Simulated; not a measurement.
# Single-point calculation of CH$_{6}$B$_{2}$O

- system: CH$_{6}$B$_{2}$O, SMILES BOBC
- method: RHF-CCSD(T), frozen core/def2-TZVPP

The geometry is a minimum found at another level. The geometry comes from this level: PBE0-D4/def2-TZVP.

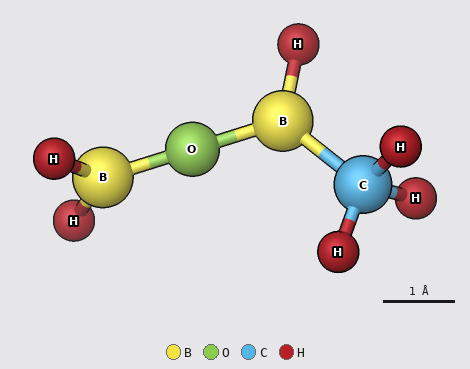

The structure as given in the input (ball-and-stick view, seen at a tilt). Bond lengths as drawn: B–C 1.56 Å, B–H 1.20 Å, B–O 1.33 to 1.34 Å and C–H 1.09 to 1.10 Å.

## Input
```yaml
crystal:
  periodic: [false, false, false]
  atoms:
    - {symbol: B, position_ang: [-0.634615, 1.617606, -1.238537]}
    - {symbol: O, position_ang: [0.057498, 0.719758, -0.545113]}
    - {symbol: B, position_ang: [0.757186, -0.188620, 0.148510]}
    - {symbol: C, position_ang: [0.045522, -1.293480, 0.989834]}
    - {symbol: H, position_ang: [-0.932898, 1.364722, -2.371977]}
    - {symbol: H, position_ang: [-0.937272, 2.648148, -0.705698]}
    - {symbol: H, position_ang: [1.954386, -0.106362, 0.086184]}
    - {symbol: H, position_ang: [0.362962, -2.283776, 0.644083]}
    - {symbol: H, position_ang: [0.371503, -1.233892, 2.034223]}
    - {symbol: H, position_ang: [-1.044271, -1.244115, 0.958490]}
basis:
  gaussian: {orbitals: def2-TZVPP}
correlation: {method: ccsd_t}
```

Launched with:
```bash
dft run in.yaml --threads 2 --pin off --events-out ev --progress --plain --max-ram 4352MiB
```

## Log
```
Functional definition: HF
  name "HF"
  cite "Fock, Z. Phys. 61, 126 (1930) doi:10.1007/BF01340294"
  parent pbe
  exchange = exact_x
  correlation = 0
1228 factors; integrals over basis functions are off by at most 1.0e-3 eV
mean field evaluation 1: about -4506.5211 eV, gradient 3.9e1 eV
mean field evaluation 2: about -4506.5235 eV, gradient 3.9e1 eV
mean field evaluation 4: about -4509.9462 eV, gradient 4.3e0 eV
mean field evaluation 8: about -4509.9994 eV, gradient 1.9e-4 eV
mean field evaluation 16: about -4509.9971 eV, gradient 1.9e-1 eV
mean field -4509.99938380 eV, -165.7394203671 hartree, gradient 2.7e-6 eV, S^2 0.000000; 0 other end points of the search recorded, 0 dependent functions left out
4 core orbitals not correlated: weight in the atoms' cores, before any rotation towards them, 1.000 or more for the frozen orbitals, at most 0.000 for the correlated occupied ones
reference -4509.99938380 eV, -165.7394203671 hartree; 11, 11 occupied and 193, 193 virtual orbitals, 1228 factors
second order -16.64438262 eV of doubles, -0.00000000 eV of singles
cycle   1  -17.17529192 eV  change   -5.3e-1 eV  update   9.3e-2
cycle   2  -17.60312956 eV  change   -4.3e-1 eV  update   2.7e-2
cycle   3  -17.70873367 eV  change   -1.1e-1 eV  update   1.7e-2
cycle   4  -17.69681847 eV  change    1.2e-2 eV  update   5.2e-3
cycle   5  -17.69659685 eV  change    2.2e-4 eV  update   2.4e-3
cycle   6  -17.69695451 eV  change   -3.6e-4 eV  update   5.7e-4
cycle   7  -17.69674458 eV  change    2.1e-4 eV  update   1.8e-4
cycle   8  -17.69675559 eV  change   -1.1e-5 eV  update   5.2e-5
cycle   9  -17.69677546 eV  change   -2.0e-5 eV  update   1.7e-5
```

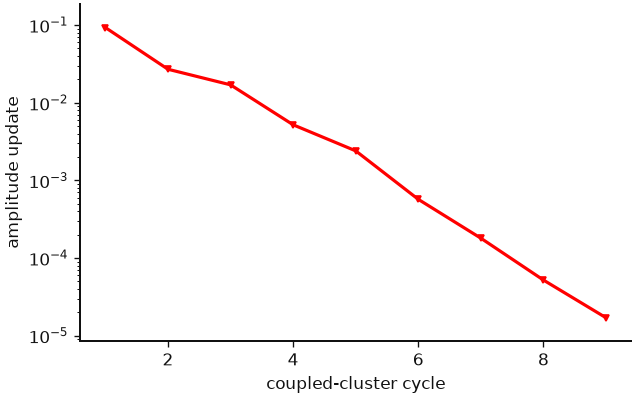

Convergence of the coupled-cluster equations: amplitude update against the coupled-cluster cycle. The residual falls at every step.

```
perturbative correction -0.63294146 eV, -0.0232601695 hartree
Total energy: -4528.32910071 eV, -166.4130250394 hartree
```

## Results in brief

| quantity | value |
| --- | --- |
| outcome | converged |
| total energy | −4528.3291 eV |
| mean-field energy | −4509.9994 eV |
| CCSD correlation | −17.6968 eV |
| (T) correction | −0.6329 eV |
| T1 diagnostic | 0.015 |
| SCF solution under orbital rotations | stable |
| hardware | 2 threads of Arm Neoverse V1, 23 GiB of memory available, shared host |
| wall time | 69 s (CPU time 2.3 min) |
| peak memory | 2.9 GiB |
